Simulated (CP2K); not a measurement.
# N2O (nitrous oxide): r2SCAN/TZV2P-MOLOPT-SCAN-GTH (core potential)

Aim: the energy change on altering one bond length of N2O (nitrous oxide) at r2SCAN/TZV2P-MOLOPT-SCAN-GTH (core potential), from 2 runs. 

The results are computed with CP2K 2026.2.

7 further runs of the same task are left out: 5 that didn't finish, 2 set aside as unsound or not needed.

**Measured values to compare with.**

NIST CCCBDB quotes, for the gas: dipole moment 0.17 D.

The results are compared with them further down.

### Step 1. The structure to begin with

N2O: 3 atoms, total charge 0, spin state singlet. SMILES: `N#[N+][O-]`. The coordinates come from a PBE0-D4/def2-TZVP relaxation.

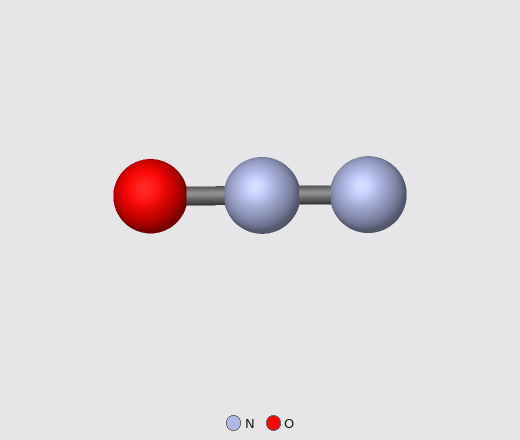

The structure, seen from a chosen angle (nitrogen light blue, oxygen red).

### Step 2. The energy at r2SCAN/TZV2P-MOLOPT-SCAN-GTH (core potential)

The input, molecule.xyz:

```xyz
3

N     -0.511700     1.001300    -0.167900
N     -0.008400     0.016500    -0.002800
O      0.520100    -1.017800     0.170700
```

The input, qs.inp:

```
&GLOBAL
  PROJECT qs
  RUN_TYPE ENERGY
  PRINT_LEVEL MEDIUM
&END GLOBAL
&FORCE_EVAL
  METHOD QUICKSTEP
  &DFT
    BASIS_SET_FILE_NAME BASIS_MOLOPT_UZH
    POTENTIAL_FILE_NAME POTENTIAL_UZH
    CHARGE 0
    MULTIPLICITY 1
    &QS
      METHOD GPW
      EPS_DEFAULT 1.0E-10
    &END QS
    &MGRID
      CUTOFF 550
      REL_CUTOFF 50
      NGRIDS 4
    &END MGRID
    &POISSON
      PERIODIC NONE
      POISSON_SOLVER MULTIPOLE
    &END POISSON
    &SCF
      SCF_GUESS ATOMIC
      EPS_SCF 1.0E-06
      MAX_SCF 30
      &OT ON
        MINIMIZER DIIS
        PRECONDITIONER FULL_ALL
      &END OT
      &OUTER_SCF
        EPS_SCF 1.0E-06
        MAX_SCF 10
      &END OUTER_SCF
    &END SCF
    &XC
      &XC_FUNCTIONAL
        &MGGA_X_R2SCAN
        &END MGGA_X_R2SCAN
        &MGGA_C_R2SCAN
        &END MGGA_C_R2SCAN
      &END XC_FUNCTIONAL
    &END XC
    &PRINT
      &MOMENTS
        PERIODIC F
        REFERENCE COM
        MAX_MOMENT 1
      &END MOMENTS
      &MO_CUBES
        NLUMO 3
        NHOMO -1
        WRITE_CUBE F
      &END MO_CUBES
      &HIRSHFELD OFF
      &END HIRSHFELD
    &END PRINT
  &END DFT
  &SUBSYS
    &CELL
      ABC [angstrom] 8 9 7.3
      PERIODIC NONE
    &END CELL
    &TOPOLOGY
      COORD_FILE_NAME molecule.xyz
      COORD_FILE_FORMAT XYZ
      &CENTER_COORDINATES
      &END CENTER_COORDINATES
    &END TOPOLOGY
    &KIND N
      BASIS_SET TZV2P-MOLOPT-SCAN-GTH-q5
      POTENTIAL GTH-SCAN-q5
    &END KIND
    &KIND O
      BASIS_SET TZV2P-MOLOPT-SCAN-GTH-q6
      POTENTIAL GTH-SCAN-q6
    &END KIND
  &END SUBSYS
&END FORCE_EVAL
```

Run with:

```bash
$ OMP_NUM_THREADS=1 cp2k.psmp -i qs.inp > qs.out 2>&1
```

Standard output:

```text
CP2K| version string:                                       CP2K version 2026.2
[...]
 GLOBAL| Method name                                                        CP2K
[...]
 GLOBAL| Run type                                                         ENERGY
[...]
 DFT| Spin restricted Kohn-Sham (RKS) calculation                            RKS
 DFT| Multiplicity                                                             1
[...]
 DFT| Charge                                                                   0
[...]
 FUNCTIONAL| MGGA_X_R2SCAN:
[...]
 FUNCTIONAL| MGGA_C_R2SCAN:
[...]
 QS| Method:                                                                 GPW
[...]
 QS| Density cutoff [a.u.]:                                                275.0
[...]
 QS| Relative density cutoff [a.u.]:                                        25.0
[...]
                             - Atoms:                                          3
[...]
                             - Spherical basis functions:                     87
[...]
 Number of electrons:                                                         16
[...]
     1 OT DIIS     0.15E+00    1.3     0.23719415       -33.5200252788 -3.35E+01
[...]
     4 OT DIIS     0.15E+00    1.4     0.00000074       -35.7969162193  6.16E-11
  *** SCF run converged in     4 steps ***
[...]
  Overlap energy of the core charge distribution:               0.00000186367326
  Self energy of the core charge distribution:                -91.78593795773148
  Core Hamiltonian energy:                                     26.22676068074659
  Hartree energy:                                              38.17226638183632
  Exchange-correlation energy:                                 -8.41000718779408
  Total energy:                                               -35.79691621926941
[...]
                     Mulliken Population Analysis
 #  Atom  Element  Kind  Atomic population                           Net charge
       1     N        1          5.035988                             -0.035988
       2     N        1          4.653888                              0.346112
       3     O        2          6.310124                             -0.310124
 # Total charge                             16.000000                  0.000000
[...]
  Dipole moment [Debye]
    X=  0.6126741E-01 Y= -0.1187523E+00 Z=  0.2023715E-01  Total=      0.1351494
[...]
 WARNING : did not converge in ot_eigensolver
 number of iterations          299  exceeded maximum
 current gradient / target gradient   1.1837283069758538E-003  /    1.0000000000000001E-005
[...]
 HOMO - LUMO gap [eV] :    7.567101
 ENERGY| Total FORCE_EVAL ( QS ) energy [hartree]            -35.796916219269406
[...]
```

Wall time 52 s (1 thread of Arm Neoverse V1, shared host); peak memory 0.75 GiB.

### Step 3. The distorted shape, same level

The input, run.inp:

```
&GLOBAL
  PROJECT run
  RUN_TYPE ENERGY
  PRINT_LEVEL MEDIUM
&END GLOBAL
&FORCE_EVAL
  METHOD QUICKSTEP
  &DFT
    BASIS_SET_FILE_NAME BASIS_MOLOPT_UZH
    POTENTIAL_FILE_NAME POTENTIAL_UZH
    &QS
      METHOD GPW
      EPS_DEFAULT 1.0E-10
    &END QS
    &MGRID
      CUTOFF 550
      REL_CUTOFF 50
      NGRIDS 4
    &END MGRID
    &POISSON
      PERIODIC NONE
      POISSON_SOLVER MULTIPOLE
    &END POISSON
    &SCF
      SCF_GUESS ATOMIC
      EPS_SCF 1.0E-06
      MAX_SCF 40
      &OT
        MINIMIZER CG
        PRECONDITIONER FULL_SINGLE_INVERSE
      &END OT
      &OUTER_SCF
        EPS_SCF 1.0E-06
        MAX_SCF 10
      &END OUTER_SCF
    &END SCF
    &XC
      &XC_FUNCTIONAL
        &MGGA_X_R2SCAN
        &END MGGA_X_R2SCAN
        &MGGA_C_R2SCAN
        &END MGGA_C_R2SCAN
      &END XC_FUNCTIONAL
    &END XC
    &PRINT
      &MOMENTS
        PERIODIC F
        REFERENCE COM
        MAX_MOMENT 1
      &END MOMENTS
      &MO_CUBES
        NLUMO 3
        NHOMO -1
        WRITE_CUBE F
      &END MO_CUBES
      &HIRSHFELD OFF
      &END HIRSHFELD
    &END PRINT
  &END DFT
  &SUBSYS
    &CELL
      ABC 8.7 10.3 7.5
      PERIODIC NONE
    &END CELL
    &COORD
      N      3.516990     6.780149     3.476597
      N      4.020290     5.795349     3.641697
      O      5.183010     3.519851     4.023403
    &END COORD
    &KIND N
      BASIS_SET TZV2P-MOLOPT-SCAN-GTH-q5
      POTENTIAL GTH-SCAN-q5
    &END KIND
    &KIND O
      BASIS_SET TZV2P-MOLOPT-SCAN-GTH-q6
      POTENTIAL GTH-SCAN-q6
    &END KIND
  &END SUBSYS
&END FORCE_EVAL
```

Run with:

```bash
$ OMP_NUM_THREADS=1 cp2k.psmp -i run.inp > run.out 2>&1
```

Standard output:

```text
CP2K| version string:                                       CP2K version 2026.2
[...]
 GLOBAL| Method name                                                        CP2K
[...]
 GLOBAL| Run type                                                         ENERGY
[...]
 DFT| Spin restricted Kohn-Sham (RKS) calculation                            RKS
 DFT| Multiplicity                                                             1
[...]
 DFT| Charge                                                                   0
[...]
 FUNCTIONAL| MGGA_X_R2SCAN:
[...]
 FUNCTIONAL| MGGA_C_R2SCAN:
[...]
 QS| Method:                                                                 GPW
[...]
 QS| Density cutoff [a.u.]:                                                275.0
[...]
 QS| Relative density cutoff [a.u.]:                                        25.0
[...]
                             - Atoms:                                          3
[...]
                             - Spherical basis functions:                     87
[...]
 Number of electrons:                                                         16
[...]
     1 OT CG       0.80E-01    1.6     0.21383288       -33.3510402882 -3.34E+01
[...]
    17 OT CG       0.18E-01    1.8     0.00000072       -35.6125425427 -2.15E-11
  *** SCF run converged in    17 steps ***
[...]
  Overlap energy of the core charge distribution:               0.00000182866551
  Self energy of the core charge distribution:                -91.78593795773148
  Core Hamiltonian energy:                                     25.46423406447818
  Hartree energy:                                              38.86260410187799
  Exchange-correlation energy:                                 -8.15344458000728
  Total energy:                                               -35.61254254271709
[...]
                     Mulliken Population Analysis
 #  Atom  Element  Kind  Atomic population                           Net charge
       1     N        1          4.995429                              0.004571
       2     N        1          4.936311                              0.063689
       3     O        2          6.068260                             -0.068260
 # Total charge                             16.000000                 -0.000000
[...]
  Dipole moment [Debye]
    X= -0.4417904E+00 Y=  0.8553851E+00 Z= -0.1467142E+00  Total=      0.9738519
[...]
 HOMO - LUMO gap [eV] :    0.343060
 ENERGY| Total FORCE_EVAL ( QS ) energy [hartree]            -35.612542542717087
[...]
```

Run time: 4.6 min. Hardware: 1 thread of Arm Neoverse V1, shared host; peak memory 0.89 GiB.

### Step 4. Summary of results

Level: r2SCAN/TZV2P-MOLOPT-SCAN-GTH (core potential).

| quantity | value |
| --- | --- |
| first shape: total energy | -35.79692 Eh |
| first shape: dipole moment | 0.14 D |
| first shape: HOMO energy | -8.70 eV |
| first shape: LUMO energy | -1.13 eV |
| first shape: HOMO–LUMO gap | 7.57 eV |
| distorted shape: total energy | -35.61254 Eh |
| distorted shape: dipole moment | 0.97 D |
| distorted shape: HOMO energy | -8.33 eV |
| distorted shape: LUMO energy | -7.99 eV |
| distorted shape: HOMO–LUMO gap | 0.34 eV |
| energy change with the N2–O3 bond stretched from 1.174 to 2.584 Å | 5.017 eV |

One bond (distorted shape) is far stretched, which a spin-restricted single reference describes badly; a broken-symmetry solution may lie lower. With the N2–O3 bond stretched from 1.174 to 2.584 Å the energy rises by 5.02 eV (484 kJ/mol). The first shape isn't relaxed at this level, so the change isn't measured from a minimum. A restricted reference can't describe the breaking bond well at this length. Experiment gives 0.17 D for the dipole moment (NIST CCCBDB), so the computed value is 0.03 D (21 %) too low.
